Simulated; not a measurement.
# CH₄BClFGa: single points with varied inputs

Aim: run CH₄BClFGa under a spread of inputs, and see what each costs and gives.

Computed with an electronic-structure code, Gaussian basis. Level: the settings change from run to run.

## (1) The geometry

The structure was relaxed beforehand with PBE0-D4 in a triple-zeta def2 set.

SMILES `FC[B](Cl)[GaH2]`, 9 atoms, charge 0, spin multiplicity 1.

Atoms are counted from 1 here; the program's logs count them from 0.

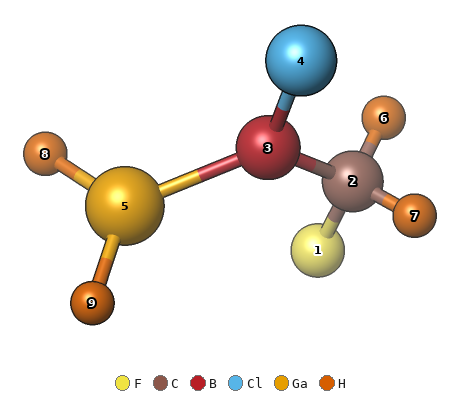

The geometry (fluorine yellow, carbon brown, boron red, chlorine blue, gallium amber, hydrogen orange); atoms are numbered from 1 in the order of the file.

Geometry (Å):

```xyz
9

F     1.4598    0.5362    1.0650
C     1.2455    0.5344   -0.3143
B    -0.1684   -0.0271   -0.6690
Cl   -0.5796   -0.0895   -2.3722
Ga   -1.4528   -0.6543    0.8559
H     2.0392   -0.0639   -0.7807
H     1.3676    1.5630   -0.6784
H    -1.4432   -2.1403    1.3681
H    -2.4681    0.3414    1.5256
```

## (2) B3LYP/cc-pVDZ

Set apart from the defaults: charge +1, multiplicity 2, atoms shaken by 0.08 Å, D3(BJ) with three-body dispersion.

Contents of in.yaml:

```yaml
crystal:
  periodic: [false, false, false]
  atoms:
    - {symbol: F, position_ang: [1.515793, 0.555185, 0.972385]}
    - {symbol: C, position_ang: [1.169380, 0.645481, -0.413292]}
    - {symbol: B, position_ang: [-0.270829, -0.110060, -0.606567]}
    - {symbol: Cl, position_ang: [-0.632891, -0.015680, -2.439764]}
    - {symbol: Ga, position_ang: [-1.410900, -0.699757, 0.788241]}
    - {symbol: H, position_ang: [2.278083, 0.097113, -0.774496]}
    - {symbol: H, position_ang: [1.282994, 1.472774, -0.549070]}
    - {symbol: H, position_ang: [-1.269187, -2.104976, 1.436685]}
    - {symbol: H, position_ang: [-2.584777, 0.356786, 1.518682]}
basis:
  gaussian: {orbitals: cc-pVDZ}
total_charge: 1
magnetization: {spin_polarized: true, initial_magnetization: 1}
hamiltonian: {xc: {name: B3LYP}, dispersion: d3bjatm}
output: {forces: true}
```

Launch:

```
> dft run in.yaml --threads 4 --pin off --events-out ev --progress --plain --max-ram 10444MiB
```

Log (excerpt; [...] marks lines left out):

```text
Functional definition: B3LYP
  name "B3LYP"
  cite "Stephens, Devlin, Chabalowski & Frisch, J. Phys. Chem. 98, 11623 (1994) doi:10.1021/j100096a001"
  cite "Becke, Phys. Rev. A 38, 3098 (1988) doi:10.1103/PhysRevA.38.3098"
  cite "Lee, Yang & Parr, Phys. Rev. B 37, 785 (1988) doi:10.1103/PhysRevB.37.785"
  cite "Vosko, Wilk & Nusair, Can. J. Phys. 58, 1200 (1980) doi:10.1139/p80-159"
[...]
1080 factors; integrals over basis functions are off by at most 1.0e-3 eV
[...]
mean field -69384.09179563 eV, -2549.8183432628 hartree, gradient 2.7e-5 eV, S^2 0.756387; 5 other end points of the search recorded, 0 dependent functions left out
[...]
reference -69384.09207848 eV, -2549.8183536573 hartree; 36, 35 occupied and 71, 72 virtual orbitals, 1080 factors
Total energy: -69384.43062370 eV, -2549.8307949646 hartree
Atom 0 at     1.515793     0.555185     0.972385 Å, force    -0.817391     0.077968     0.223045 eV/Å
Atom 1 at     1.169380     0.645481    -0.413292 Å, force     1.995993   -19.924176     5.616898 eV/Å
Atom 2 at    -0.270829    -0.110060    -0.606567 Å, force     2.791420     2.475956    -6.770108 eV/Å
Atom 3 at    -0.632891    -0.015680    -2.439764 Å, force    -0.046563    -0.513493     2.606138 eV/Å
Atom 4 at    -1.410900    -0.699757     0.788241 Å, force    -3.043357    -0.604958     3.884485 eV/Å
Atom 5 at     2.278083     0.097113    -0.774496 Å, force    -3.508721     0.805223    -0.357675 eV/Å
Atom 6 at     1.282994     1.472774    -0.549070 Å, force     1.370365    18.389257    -4.063005 eV/Å
Atom 7 at    -1.269187    -2.104976     1.436685 Å, force     0.220265    -0.256374    -0.204230 eV/Å
Atom 8 at    -2.584777     0.356786     1.518682 Å, force     1.037988    -0.449401    -0.935548 eV/Å
Dipole moment:    -0.043805     0.025490    -0.287967 e Å
```

Wall time 12 s (4 threads of Intel Xeon at 2.50GHz, shared host).

Largest force 20.797 eV/Å, ⟨S²⟩ 0.756.

## (3) B3LYP/pcseg-2

Options: D3(BJ) dispersion.

Contents of in.yaml:

```yaml
crystal:
  periodic: [false, false, false]
  atoms:
    - {symbol: F, position_ang: [1.459767, 0.536171, 1.064998]}
    - {symbol: C, position_ang: [1.245451, 0.534416, -0.314298]}
    - {symbol: B, position_ang: [-0.168367, -0.027081, -0.669015]}
    - {symbol: Cl, position_ang: [-0.579614, -0.089483, -2.372210]}
    - {symbol: Ga, position_ang: [-1.452795, -0.654256, 0.855865]}
    - {symbol: H, position_ang: [2.039214, -0.063935, -0.780657]}
    - {symbol: H, position_ang: [1.367565, 1.563043, -0.678390]}
    - {symbol: H, position_ang: [-1.443172, -2.140272, 1.368086]}
    - {symbol: H, position_ang: [-2.468058, 0.341396, 1.525620]}
basis:
  gaussian: {orbitals: pcseg-2}
hamiltonian: {xc: {name: B3LYP}, dispersion: d3bj}
```

Launched as before.

Log (excerpt; [...] marks lines left out):

```text
Functional definition: B3LYP
  name "B3LYP"
  cite "Stephens, Devlin, Chabalowski & Frisch, J. Phys. Chem. 98, 11623 (1994) doi:10.1021/j100096a001"
  cite "Becke, Phys. Rev. A 38, 3098 (1988) doi:10.1103/PhysRevA.38.3098"
  cite "Lee, Yang & Parr, Phys. Rev. B 37, 785 (1988) doi:10.1103/PhysRevB.37.785"
  cite "Vosko, Wilk & Nusair, Can. J. Phys. 58, 1200 (1980) doi:10.1139/p80-159"
[...]
1371 factors; their error is unknown
[...]
mean field -69401.80688089 eV, -2550.4693606382 hartree, gradient 2.4e-5 eV, S^2 0.000000; 0 other end points of the search recorded, 0 dependent functions left out
reference -69401.80718628 eV, -2550.4693718611 hartree; 36, 36 occupied and 187, 187 virtual orbitals, 1371 factors
Total energy: -69402.14686815 eV, -2550.4818549398 hartree
```

It took 6 s on 4 threads of Intel Xeon at 2.50GHz, shared host.

## (4) RPBE/6-31G*

Options: D3(BJ) dispersion.

in.yaml, as its differences from that of step 3:

```diff
@@ -13,3 +13,4 @@
 basis:
-  gaussian: {orbitals: pcseg-2}
-hamiltonian: {xc: {name: B3LYP}, dispersion: d3bj}
+  gaussian: {orbitals: "6-31G*"}
+hamiltonian: {xc: {name: RPBE}, dispersion: d3bj}
+output: {forces: true}
```

The command is unchanged.

Log (excerpt; [...] marks lines left out):

```text
Functional definition: RPBE
  name "RPBE"
  cite "Hammer, Hansen & Nørskov, Phys. Rev. B 59, 7413 (1999) doi:10.1103/PhysRevB.59.7413"
  cite "Perdew, Burke & Ernzerhof, Phys. Rev. Lett. 77, 3865 (1996) doi:10.1103/PhysRevLett.77.3865"
[...]
1231 factors; their error is unknown
[...]
mean field -69384.36553941 eV, -2549.8284031610 hartree, gradient 2.0e-5 eV, S^2 0.000000; 0 other end points of the search recorded, 0 dependent functions left out
[...]
reference -69384.36558875 eV, -2549.8284049746 hartree; 36, 36 occupied and 71, 71 virtual orbitals, 1231 factors
Total energy: -69385.44836599 eV, -2549.8681963040 hartree
Atom 0 at     1.459767     0.536171     1.064998 Å, force     0.014505    -0.048437     0.864419 eV/Å
Atom 1 at     1.245451     0.534416    -0.314298 Å, force    -0.096121    -0.027775    -0.189411 eV/Å
Atom 2 at    -0.168367    -0.027081    -0.669015 Å, force    -0.190983    -0.097206     0.281385 eV/Å
Atom 3 at    -0.579614    -0.089483    -2.372210 Å, force    -0.160915    -0.041038    -0.400599 eV/Å
Atom 4 at    -1.452795    -0.654256     0.855865 Å, force     0.318450     0.149959    -0.288476 eV/Å
Atom 5 at     2.039214    -0.063935    -0.780657 Å, force     0.259512    -0.198074    -0.262653 eV/Å
Atom 6 at     1.367565     1.563043    -0.678390 Å, force     0.033368     0.350052    -0.228145 eV/Å
Atom 7 at    -1.443172    -2.140272     1.368086 Å, force    -0.009361    -0.236110     0.099507 eV/Å
Atom 8 at    -2.468058     0.341396     1.525620 Å, force    -0.168453     0.148629     0.123972 eV/Å
Dipole moment:     0.138133     0.069630    -0.199942 e Å
```

It took 2.2 s on 4 threads of Intel Xeon at 2.50GHz, shared host.

Largest force 0.866 eV/Å, dipole 1.21 D.

## (5) B97M-V/aug-cc-pVDZ

Options: multiplicity 3, atoms shaken by 0.08 Å, a point charge of 2.00 e beside it.

Contents of in.yaml:

```yaml
crystal:
  periodic: [false, false, false]
  atoms:
    - {symbol: F, position_ang: [1.419313, 0.522389, 1.293907]}
    - {symbol: C, position_ang: [1.255962, 0.646013, -0.454481]}
    - {symbol: B, position_ang: [-0.141797, -0.077496, -0.683287]}
    - {symbol: Cl, position_ang: [-0.582424, -0.068905, -2.475665]}
    - {symbol: Ga, position_ang: [-1.521156, -0.681610, 0.869317]}
    - {symbol: H, position_ang: [2.013515, -0.110872, -0.896119]}
    - {symbol: H, position_ang: [1.459827, 1.644554, -0.744558]}
    - {symbol: H, position_ang: [-1.319985, -2.167371, 1.395450]}
    - {symbol: H, position_ang: [-2.596116, 0.252128, 1.574834]}
basis:
  gaussian: {orbitals: aug-cc-pVDZ, point_charges: [{charge: 2.00, position_ang: [4.739, -0.167, 0.667]}]}
magnetization: {spin_polarized: true, initial_magnetization: 2}
hamiltonian: {xc: {name: B97M-V}}
```

Same command.

Log (excerpt; [...] marks lines left out):

```text
Functional definition: B97M-V
  name "B97M-V"
  cite "Mardirossian & Head-Gordon, J. Chem. Phys. 142, 074111 (2015) doi:10.1063/1.4907719"
  cite "Becke, J. Chem. Phys. 107, 8554 (1997) doi:10.1063/1.475007"
  cite "Vydrov & Van Voorhis, J. Chem. Phys. 133, 244103 (2010) doi:10.1063/1.3521275"
  # Of w^i u^j: cxij and so on, Table III.
[...]
  gx(w, u) = cx00 + cx01*u + cx02*u^2 + (cx10 + cx11*u)*w
  gss(w, u) = css00 + css02*u^2 + css10*w + (css32*w^3 + css42*w^4)*u^2
  gos(w, u) = cos00 + cos01*u + cos03*u^3 + cos10*w + cos32*w^3*u^2
[...]
      + integral(e_c_pw_mod_opposite_spin*gos(b97_w_opposite, b97_u_opposite)) + vv10(b, c)
1634 factors; their error is unknown
[...]
mean field -69382.20231571 eV, -2549.7489061565 hartree, gradient 3.2e-5 eV, S^2 2.004681; 4 other end points of the search recorded, 0 dependent functions left out
reference -69382.20248749 eV, -2549.7489124693 hartree; 37, 35 occupied and 131, 133 virtual orbitals, 1634 factors
Total energy: -69382.20248749 eV, -2549.7489124693 hartree
```

Run time: 66 s. Hardware: 4 threads of Intel Xeon at 2.50GHz, shared host; peak memory 0.69 GiB.

⟨S²⟩ 2.005.

## (6) HSE06/aug-cc-pVDZ

This run has unrestricted orbitals, high accuracy.

Contents of in.yaml:

```yaml
crystal:
  periodic: [false, false, false]
  atoms:
    - {symbol: F, position_ang: [1.459767, 0.536171, 1.064998]}
    - {symbol: C, position_ang: [1.245451, 0.534416, -0.314298]}
    - {symbol: B, position_ang: [-0.168367, -0.027081, -0.669015]}
    - {symbol: Cl, position_ang: [-0.579614, -0.089483, -2.372210]}
    - {symbol: Ga, position_ang: [-1.452795, -0.654256, 0.855865]}
    - {symbol: H, position_ang: [2.039214, -0.063935, -0.780657]}
    - {symbol: H, position_ang: [1.367565, 1.563043, -0.678390]}
    - {symbol: H, position_ang: [-1.443172, -2.140272, 1.368086]}
    - {symbol: H, position_ang: [-2.468058, 0.341396, 1.525620]}
basis:
  gaussian: {orbitals: aug-cc-pVDZ}
magnetization: {spin_polarized: true, initial_magnetization: 0}
hamiltonian: {xc: {name: HSE06}}
accuracy: high
output: {forces: true}
```

Same command.

Log (excerpt; [...] marks lines left out):

```text
Functional definition: HSE06
  name "HSE06"
  cite "Heyd, Scuseria & Ernzerhof, J. Chem. Phys. 118, 8207 (2003) doi:10.1063/1.1564060"
  cite "Krukau, Vydrov, Izmaylov & Scuseria, J. Chem. Phys. 125, 224106 (2006) doi:10.1063/1.2404663"
  cite "Heyd & Scuseria, J. Chem. Phys. 120, 7274 (2004) doi:10.1063/1.1668634"
  cite "Ernzerhof & Perdew, J. Chem. Phys. 109, 3313 (1998) doi:10.1063/1.476928"
  cite "Perdew, Burke & Ernzerhof, Phys. Rev. Lett. 77, 3865 (1996) doi:10.1103/PhysRevLett.77.3865"
  parent pbe
[...]
  # The whole range is PBE's own exchange, as in plane waves. The composition of these papers is wPBEh.
[...]
3383 factors; integrals over basis functions are off by at most 4.4e-9 eV
197 factors; integrals over basis functions are off by at most 1.1e-9 eV
[...]
Total energy: -69379.67408828 eV, -2549.6559955120 hartree
Atom 0 at     1.459767     0.536171     1.064998 Å, force     0.065456     0.004434     0.358536 eV/Å
Atom 1 at     1.245451     0.534416    -0.314298 Å, force    -0.136650    -0.041969    -0.229276 eV/Å
Atom 2 at    -0.168367    -0.027081    -0.669015 Å, force     0.015584    -0.013610     0.307683 eV/Å
Atom 3 at    -0.579614    -0.089483    -2.372210 Å, force    -0.081651    -0.012569    -0.332621 eV/Å
Atom 4 at    -1.452795    -0.654256     0.855865 Å, force    -0.024063    -0.009867     0.001101 eV/Å
Atom 5 at     2.039214    -0.063935    -0.780657 Å, force     0.153042    -0.109270    -0.073724 eV/Å
Atom 6 at     1.367565     1.563043    -0.678390 Å, force     0.028575     0.192553    -0.054689 eV/Å
Atom 7 at    -1.443172    -2.140272     1.368086 Å, force    -0.001945    -0.024475     0.010226 eV/Å
Atom 8 at    -2.468058     0.341396     1.525620 Å, force    -0.018348     0.014774     0.012765 eV/Å
Dipole moment:     0.083933     0.049259    -0.232051 e Å
```

Wall time 35 s (4 threads of Intel Xeon at 2.50GHz, shared host); peak memory 1.4 GiB.

Largest force 0.364 eV/Å, dipole 1.21 D, ⟨S²⟩ 0.000.

(Continued in part 2 of 2.)
